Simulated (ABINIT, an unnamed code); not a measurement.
# A GW run on BaSnF6 (R-3) in ABINIT, with inputs changed

What do changed inputs do to GW on BaSnF6 (R-3)?

Calculated with ABINIT 10.8.3; PBEsol and many-body steps on it, plane waves.

## 1. The structure

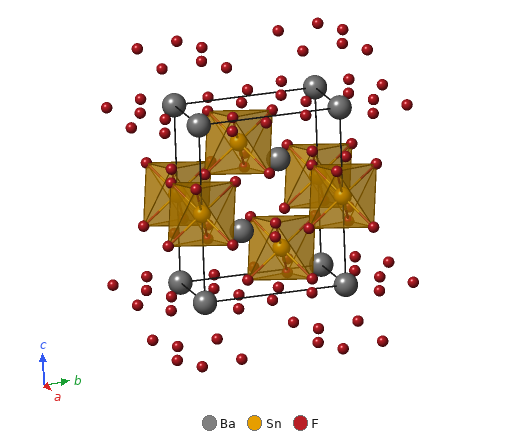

The cell as given, slightly off an axis (barium grey, tin orange, fluorine red). This picture shows the conventional cell, with its axes. Some periodic images of atoms are drawn too.

The cell and positions are those that the Materials Project relaxed with its own functionals (PBE, PBE+U or r2SCAN), kept fixed. Spin-orbit coupling is left out unless a step names it.

## 2. Screening, 2×2×2 mesh, 110 bands, screening to 114.3 eV

This step: ABINIT 10.8.3; RPA screening on PBEsol, plane waves, norm-conserving pseudopotentials.

The RPA dielectric matrix is built and inverted for each q.

Contents of run.abi:

```
acell 3*1.0 Angstrom
rprim 
  3.701286472037 2.136938740979 2.468737320700
  -3.701286472037 2.136938740979 2.468737320700
  0.000000000000 -4.273877481957 2.468737320700
ntypat 3
znucl 56 50 9
natom 8
typat 1 2 3 3 3 3 3 3
xred 
  0.000000000000 0.000000000000 0.000000000000
  0.500000000000 0.500000000000 0.500000000000
  0.270237980000 0.163880790000 0.569378450000
  0.569378450000 0.270237980000 0.163880790000
  0.836119210000 0.430621550000 0.729762020000
  0.430621550000 0.729762020000 0.836119210000
  0.729762020000 0.836119210000 0.430621550000
  0.163880790000 0.569378450000 0.270237980000
pp_dirpath "pseudos"
pseudos "Ba.upf, Sn.upf, F.upf"
ecut 36
ngkpt 2 2 2
nshiftk 1
shiftk 0 0 0
kptopt 1
chksymbreak 0
istwfk *1
occopt 1
irdwfk 1
optdriver 3
nband 110
ecuteps 4.2
inclvkb 2
awtr 1
symchi 1
indata_prefix "in"
outdata_prefix "out"
tmpdata_prefix "tmp"
```

Command:

```bash
OMP_NUM_THREADS=1 mpirun -n 4 abinit run.abi > log
```

Output:

```text
.Version 10.8.3 of ABINIT. v10.8.2 released Aug 2026.

 Symmetries : space group R-3 (#148); Bravais hR (rhombohedral)
[... echo of the input left out ...]
== DATASET  1 ==================================================================
-   mpi_nproc: 4, omp_nthreads: 1 (-1 if OMP is not activated)

--- !DatasetInfo
iteration_state: {dtset: 1, }
dimensions: {natom: 8, nkpt: 4, mband: 110, nsppol: 1, nspinor: 1, nspden: 1, mpw: 8173, }
cutoff_energies: {ecut:  36.0, pawecutdg:  -1.0, }
electrons: {nelect:   6.60000000E+01, charge:   0.00000000E+00, occopt:   1.00000000E+00, tsmear:   1.00000000E-02, }

 SCREENING: Calculation of the susceptibility and dielectric matrices

 Based on a program developped by R.W. Godby, V. Olevano, G. Onida, and L. Reining.
 Incorporated in ABINIT by V. Olevano, G.-M. Rignanese, and M. Torrent.
.Using double precision arithmetic ; gwpc =  8

[... cell and pseudopotentials left out ...]
--------------------------------------------------------------------------------

 ==== K-mesh for the wavefunctions ====
 Number of points in the irreducible wedge :     4
[... list of points left out ...]
 Together with  6 symmetry operations and time-reversal symmetry
 yields     8 points in the full Brillouin Zone.

 ==== Q-mesh for the screening function ====
 Number of points in the irreducible wedge :     4
[... list of points left out ...]
 Together with  6 symmetry operations and time-reversal symmetry
 yields     8 points in the full Brillouin Zone.

 setmesh: FFT mesh size selected  =    36x   36x   36
          total number of points  =        46656

 vcoul_init : cutoff-mode = AUXILIARY_FUNCTION
 q-points for optical limit:   1
     1)      0.000010    0.000020    0.000030

- screening: taking advantage of time-reversal symmetry
- Maximum band index for partially occupied states nbvw = 33
- Remaining bands to be divided among processors   nbcw = 77
- Number of bands treated by each node ~19

 Number of electrons calculated from density =   66.0000; Expected =   66.0000
 average of density, n =  0.083479
 r_s =    1.4194
 omega_plasma =   27.8704 [eV]

 calculating chi0 at frequencies [eV] :
  1    0.000000E+00    0.000000E+00
  2    0.000000E+00    2.787044E+01

--------------------------------------------------------------------------------
  q-point number  1        q = ( 0.000000, 0.000000, 0.000000) [r.l.u.]
--------------------------------------------------------------------------------
[... chi0 elements left out ...]
 For q-point:  0.000010 0.000020 0.000030
  dielectric constant =   2.4230
  dielectric constant without local fields =   2.6404

  Average fulfillment of the sum rule on Im[epsilon] for q-point    1 :     40.38  [%]
[... wings left out ...]
  q-point number  2        q = ( 0.500000, 0.000000, 0.000000) [r.l.u.]
--------------------------------------------------------------------------------
[... chi0 elements left out ...]
  Average fulfillment of the sum rule on Im[epsilon] for q-point    2 :     47.62  [%]

 [... 2 further q-points ...]
```

Wall time 31 s (4 MPI ranks of Arm Neoverse V2, shared host); peak memory 1.3 GiB; 2.1 min of CPU time.

Numbers from this step:

* ε∞ with local fields, on this mesh, along the program's q direction: 2.423
* the same without local fields: 2.640
* plasma frequency: 27.87 eV
* plane waves in the screening matrix: 335

Local fields lower ε∞ by 8 %. On a Γ-centred mesh this coarse the value itself is usually too large, while a short band sum pulls it down.

## 3. Base

The self-energy is evaluated for the states that the input lists, and the levels follow from it, in one-shot runs by the linearised quasiparticle equation.

This step: G0W0 on PBEsol, plane waves, norm-conserving pseudopotentials.

Edit run.abi of step 2 so:

```diff
@@ -29,8 +29,17 @@
 irdwfk 1
-optdriver 3
+optdriver 4
 nband 110
+gwcalctyp 0
+ecutsigx 36
+symsigma 1
+nkptgw 2
+kptgw 
+  0.5000000000 0.0000000000 0.0000000000
+  0.0000000000 0.0000000000 0.0000000000
+bdgw 
+  32 35
+  31 36
 ecuteps 4.2
-inclvkb 2
-awtr 1
-symchi 1
+irdscr 1
+ppmodel 1
 indata_prefix "in"
```

Output:

```text
.Version 10.8.3 of ABINIT. v10.8.2 released Aug 2026.

 Symmetries : space group R-3 (#148); Bravais hR (rhombohedral)
[... echo of the input left out ...]
== DATASET  1 ==================================================================
-   mpi_nproc: 4, omp_nthreads: 1 (-1 if OMP is not activated)

--- !DatasetInfo
iteration_state: {dtset: 1, }
dimensions: {natom: 8, nkpt: 4, mband: 110, nsppol: 1, nspinor: 1, nspden: 1, mpw: 8173, }
cutoff_energies: {ecut:  36.0, pawecutdg:  -1.0, }
electrons: {nelect:   6.60000000E+01, charge:   0.00000000E+00, occopt:   1.00000000E+00, tsmear:   1.00000000E-02, }

 SIGMA: Calculation of the GW corrections

 Based on a program developped by R.W. Godby, V. Olevano, G. Onida, and L. Reining.
 Incorporated in ABINIT by V. Olevano, G.-M. Rignanese, and M. Torrent.
.Using double precision arithmetic ; gwpc =  8

[... cell and pseudopotentials left out ...]
--------------------------------------------------------------------------------

 ==== K-mesh for the wavefunctions ====
 Number of points in the irreducible wedge :     4
[... list of points left out ...]
 Together with  6 symmetry operations and time-reversal symmetry
 yields     8 points in the full Brillouin Zone.

 ==== Q-mesh for screening function ====
 Number of points in the irreducible wedge :     4
[... list of points left out ...]
 Together with  6 symmetry operations and time-reversal symmetry
 yields     8 points in the full Brillouin Zone.

 vcoul_init : cutoff-mode = AUXILIARY_FUNCTION
 q-points for optical limit:   1
     1)      0.000010    0.000020    0.000030
 setmesh: FFT mesh size selected  =    50x   50x   50
          total number of points  =       125000

 Number of electrons calculated from density =   66.0000; Expected =   66.0000
 average of density, n =  0.083479
 r_s =    1.4194
 omega_plasma =   27.8704 [eV]

 === KS Band Gaps ===
  >>>> For spin  1
   Minimum direct gap =   5.3077 [eV], located at k-point      :   0.0000  0.0000  0.0000
   Fundamental gap    =   5.2959 [eV], Top of valence bands at :   0.5000  0.0000  0.0000
                                       Bottom of conduction at :   0.0000  0.0000  0.0000
 SIGMA fundamental parameters:
 PLASMON POLE MODEL  1
 number of plane-waves for SigmaX                 8173
 number of plane-waves for SigmaC and W            335
 number of plane-waves for wavefunctions          8173
 number of bands                                   110
 number of independent spin polarizations            1
 number of spinorial components                      1
 number of k-points in IBZ                           4
 number of q-points in IBZ                           4
 number of symmetry operations                       6
 number of k-points in BZ                            8
 number of q-points in BZ                            8
 number of frequencies for dSigma/dE                 9
 frequency step for dSigma/dE [eV]                0.25
 number of omega for Sigma on real axis              0
 max omega for Sigma on real axis  [eV]           0.00
 zcut for avoiding poles [eV]                     0.10

 EPSILON^-1 parameters (SCR file):
 dimension of the eps^-1 matrix on file            335
 dimension of the eps^-1 matrix used               335
 number of plane-waves for wavefunctions          8173
 number of bands                                   110
 number of q-points in IBZ                           4
 number of frequencies                               2
 number of real frequencies                          1
 number of imag frequencies                          1

 matrix elements of self-energy operator (all in [eV])

 Perturbative Calculation

--- !SelfEnergy_ee
iteration_state: {dtset: 1, }
kpoint     : [   0.500,    0.000,    0.000, ]
spin       : 1
KS_gap     :    6.419
QP_gap     :   10.427
Delta_QP_KS:    4.008
data: !SigmaeeData |
     Band     E0 <VxcDFT>   SigX SigC(E0)      Z dSigC/dE  Sig(E)    E-E0       E
       32   0.187 -22.587 -30.231   5.634   0.801  -0.249 -24.197  -1.610  -1.423
       33   0.323 -22.681 -30.379   5.673   0.802  -0.247 -24.305  -1.624  -1.300
       34   6.742 -18.621 -13.830  -1.989   0.851  -0.175 -16.236   2.385   9.127
       35   9.169 -11.620  -6.766  -2.738   0.878  -0.139  -9.762   1.858  11.027

--- !SelfEnergy_ee
iteration_state: {dtset: 1, }
kpoint     : [   0.000,    0.000,    0.000, ]
spin       : 1
KS_gap     :    5.308
QP_gap     :    8.960
Delta_QP_KS:    3.652
data: !SigmaeeData |
     Band     E0 <VxcDFT>   SigX SigC(E0)      Z dSigC/dE  Sig(E)    E-E0       E
       31   0.242 -22.696 -30.261   5.595   0.802  -0.247 -24.276  -1.580  -1.339
       32   0.242 -22.696 -30.261   5.595   0.802  -0.247 -24.276  -1.580  -1.339
       33   0.312 -22.543 -30.322   5.704   0.802  -0.248 -24.207  -1.664  -1.352
       34   5.619 -15.649 -11.132  -2.217   0.865  -0.157 -13.660   1.989   7.608
       35  10.112 -12.037  -6.792  -2.797   0.875  -0.143  -9.895   2.142  12.254
       36  10.112 -12.037  -6.792  -2.797   0.875  -0.143  -9.895   2.142  12.254

== END DATASET(S) ==============================================================
================================================================================

 -outvars: echo values of variables after computation  --------
           etotal      0.0000000000E+00
            nband         110
             nkpt           4
          spgroup         148
 [... the other variables as echoed above ...]

 Calculation completed.
```

Wall time 11 s (4 MPI ranks); peak memory 0.89 GiB; 43 s of CPU time.

This step gave:

* G0W0 gap on the points computed: 8.908 eV
* starting gap on the mesh: 5.296 eV
* k of the valence top: 0.5, 0, 0
* k of the conduction bottom: 0, 0, 0
* Z at the valence top: 0.802
* Z at the conduction bottom: 0.865
* least direct G0W0 gap on the computed points: 8.947 eV

The gap on the mesh goes from 5.30 eV to 8.91 eV, a correction of +3.61 eV.

## 4. Exchange cutoff

Edit run.abi of step 3 so:

```diff
@@ -32,3 +32,3 @@
 gwcalctyp 0
-ecutsigx 36
+ecutsigx 10.8
 symsigma 1
```

Output:

```text
.Version 10.8.3 of ABINIT. v10.8.2 released Aug 2026.

 Symmetries : space group R-3 (#148); Bravais hR (rhombohedral)
[... echo of the input left out ...]
== DATASET  1 ==================================================================
-   mpi_nproc: 4, omp_nthreads: 1 (-1 if OMP is not activated)

--- !DatasetInfo
iteration_state: {dtset: 1, }
dimensions: {natom: 8, nkpt: 4, mband: 110, nsppol: 1, nspinor: 1, nspden: 1, mpw: 8173, }
cutoff_energies: {ecut:  36.0, pawecutdg:  -1.0, }
electrons: {nelect:   6.60000000E+01, charge:   0.00000000E+00, occopt:   1.00000000E+00, tsmear:   1.00000000E-02, }

 SIGMA: Calculation of the GW corrections

 Based on a program developped by R.W. Godby, V. Olevano, G. Onida, and L. Reining.
 Incorporated in ABINIT by V. Olevano, G.-M. Rignanese, and M. Torrent.
.Using double precision arithmetic ; gwpc =  8

[... cell and pseudopotentials left out ...]
--------------------------------------------------------------------------------

 ==== K-mesh for the wavefunctions ====
 Number of points in the irreducible wedge :     4
[... list of points left out ...]
 Together with  6 symmetry operations and time-reversal symmetry
 yields     8 points in the full Brillouin Zone.

 ==== Q-mesh for screening function ====
 Number of points in the irreducible wedge :     4
[... list of points left out ...]
 Together with  6 symmetry operations and time-reversal symmetry
 yields     8 points in the full Brillouin Zone.

 vcoul_init : cutoff-mode = AUXILIARY_FUNCTION
 q-points for optical limit:   1
     1)      0.000010    0.000020    0.000030
 setmesh: FFT mesh size selected  =    40x   40x   40
          total number of points  =        64000

 Number of electrons calculated from density =   66.0000; Expected =   66.0000
[...]
number of omega for Sigma on real axis              0
 max omega for Sigma on real axis  [eV]           0.00
 zcut for avoiding poles [eV]                     0.10

 EPSILON^-1 parameters (SCR file):
 dimension of the eps^-1 matrix on file            335
 dimension of the eps^-1 matrix used               335
 number of plane-waves for wavefunctions          8173
 number of bands                                   110
 number of q-points in IBZ                           4
 number of frequencies                               2
 number of real frequencies                          1
 number of imag frequencies                          1

 matrix elements of self-energy operator (all in [eV])

 Perturbative Calculation

--- !SelfEnergy_ee
iteration_state: {dtset: 1, }
kpoint     : [   0.500,    0.000,    0.000, ]
spin       : 1
KS_gap     :    6.419
QP_gap     :   10.207
Delta_QP_KS:    3.788
data: !SigmaeeData |
     Band     E0 <VxcDFT>   SigX SigC(E0)      Z dSigC/dE  Sig(E)    E-E0       E
       32   0.187 -22.587 -29.400   5.634   0.801  -0.249 -23.531  -0.944  -0.757
       33   0.323 -22.681 -29.536   5.673   0.802  -0.247 -23.629  -0.948  -0.624
       34   6.742 -18.621 -13.296  -1.989   0.851  -0.175 -15.781   2.840   9.582
[...]
--- !SelfEnergy_ee
iteration_state: {dtset: 1, }
kpoint     : [   0.000,    0.000,    0.000, ]
spin       : 1
KS_gap     :    5.308
QP_gap     :    8.597
Delta_QP_KS:    3.289
data: !SigmaeeData |
     Band     E0 <VxcDFT>   SigX SigC(E0)      Z dSigC/dE  Sig(E)    E-E0       E
[...]
35  10.112 -12.037  -6.627  -2.797   0.875  -0.143  -9.750   2.287  12.399
       36  10.112 -12.037  -6.627  -2.797   0.875  -0.143  -9.750   2.287  12.399

== END DATASET(S) ==============================================================
================================================================================

 -outvars: echo values of variables after computation  --------
           etotal      0.0000000000E+00
            nband         110
             nkpt           4
          spgroup         148
 [... the other variables as echoed above ...]

 Calculation completed.
```

Run time: 10 s. Hardware: 4 MPI ranks; peak memory 0.83 GiB; 42 s of CPU time.

Numbers from this step:

```yaml
g0w0_gap_on_the_points_computed: 8.537 eV
starting_gap_on_the_mesh: 5.296 eV
k_of_the_valence_top: 0.5, 0, 0
k_of_the_conduction_bottom: 0, 0, 0
z_at_the_valence_top: 0.802
z_at_the_conduction_bottom: 0.865
least_direct_g0w0_gap_on_the_computed_points: 8.58 eV
```

[end of part 1 of 2]

[Paths, hosts, dates, memory and timing lines, banners, echoed tables and standing remarks are left out of the program output.]

[Logs are printed without paths, hosts, clocks, repeated set-up lines and the standing remarks that a program may print on its own settings, such as how far it seeks lower states.]

[Runs of the session that timed out or met a known fault of the program may be left out.]

[Hosts, paths, dates, database ids (printed as entryN), source tags and the programs' standing remarks are cut or masked in the printed files.]

[G0W0 gaps are taken among the corrected bands and points alone; a level outside them can change the order at an edge.]

[Where the unnamed code stands beside ABINIT at settings called matched, ABINIT's density can come from a denser mesh and the files from another edition; pairs whose starting gaps differed by over 0.03 eV were left out, so agreement reads better than it is.]
